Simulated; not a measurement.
## BAs: the band gap under zero-point and thermal motion: phonons, k-mesh 12×12×12, q mesh 3×3×3 (run 2)

DFT LDA, scalar-relativistic, plane waves, PAW.

The input, input.yaml:

```yaml
crystal:
  lattice:
    - [0.0, 2.3764972849, 2.3764972849]
    - [2.3764972849, 0.0, 2.3764972849]
    - [2.3764972849, 2.3764972849, 0.0]
  atoms:
    - { symbol: B, position: [0.0, 0.0, 0.0] }
    - { symbol: As, position: [0.75, 0.75, 0.75] }
kpoints:
  mp_grid: { grid: [12, 12, 12] }
hamiltonian:
  xc: lda
scf:
  occupations: { method: fixed }
output:
  eigenvalues: true
phonons:
  method: dfpt
  qmesh: [3, 3, 3]
  temperatures: { t_max: 1000, t_step: 50 }
  qpath:
    path:
      - [[0.0, 0.0, 0.0], [-0.5, -0.5, 0.0], [-0.375, -0.375, 0.25]]
      - [[-0.375, 0.0, 0.375], [0.0, 0.0, 0.0], [0.0, 0.0, 0.5], [-0.5, -0.25, 0.25], [-0.5, -0.5, 0.0]]
    npoints: 10
```

Command:

```console
$ dft run input.yaml --threads 8 --pin off --max-ram 16384MiB --backend cpu --events-out ev --progress --plain --runs-dir out
```

**Question.** What does this run give for the phonon branches?

With 2 atoms in the cell there are 6 branches, three of them acoustic and zero at Γ. The masses differ by a factor of 6.9 (As against B): the 3 top branches, three for each B, split off, and on this path no mode lies between 315 and 616 cm⁻¹.

LO-TO term included. The phonon branches at the labelled points (cm⁻¹):

```tsv
point	branch 1	branch 2	branch 3	branch 4	branch 5	branch 6
Γ	0	0	0	691	691	694
X	190	190	315	616	616	726
U	187	243	287	621	630	712
jump to K	187	243	287	621	630	712
Γ	0	0	0	691	691	694
L	139	139	306	662	662	699
W	213	250	270	616	634	706
X	190	190	315	616	616	726
```

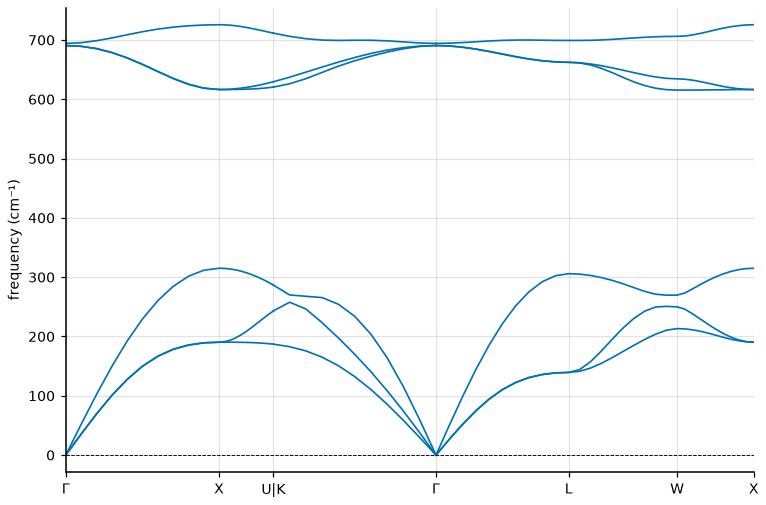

Phonon branches along the path.

Measured cost of this study's runs, whether or not they are used above (LDA, BAs, cutoff 420 eV), all on 8 threads of Intel Xeon at 2.70GHz, shared host:

| run | atoms | k-mesh | q-mesh | dense mesh | runs | wall time |
| --- | --- | --- | --- | --- | --- | --- |
| SCF | 2 | 6×6×6 | – | – | 1 | 0.57 s |
| SCF | 2 | 10×10×10 | – | – | 1 | 0.83 s |
| SCF, dense-mesh levels and bands, from a saved state | 2 | 10×10×10 | – | 18×18×18 | 1 | 1.4 s |
| SCF and states at listed k-points, from a saved state | 2 | 10×10×10 | – | – | 4 | 0.8 to 1 s each |
| DFPT phonons | 2 | 10×10×10 | – | – | 1 | 13 s |
| SCF and states at listed k-points | 2 | 10×10×10 | – | – | 2 | 1.5 to 1.6 s each |
| DFPT phonons | 2 | 10×10×10 | 2×2×2 | – | 1 | 21 s |
| SCF and states at listed k-points | 16 | 3×3×3 | – | – | 37 | 2.8 to 6.8 s each |
| DFPT phonons | 2 | 12×12×12 | 3×3×3 | – | 3 | 41 to 51 s each |
| SCF and states at listed k-points | 54 | 2×2×2 | – | – | 25 | 25 to 65 s each |
| SCF | 2 | 12×12×12 | – | – | 2 | 0.8 to 0.93 s each |
| SCF and states at listed k-points, from a saved state | 2 | 12×12×12 | – | – | 2 | 1.1 to 1.2 s each |

[Launcher and loader lines and one remark on files are left out of these logs.]

[Logs are printed without paths, hosts, clocks, repeated set-up lines and the standing remarks that a program may print on its own settings, such as how far it seeks lower states.]

[Hosts, paths, dates, database ids (printed as entryN), source tags and the programs' standing remarks are cut or masked in the printed files.]
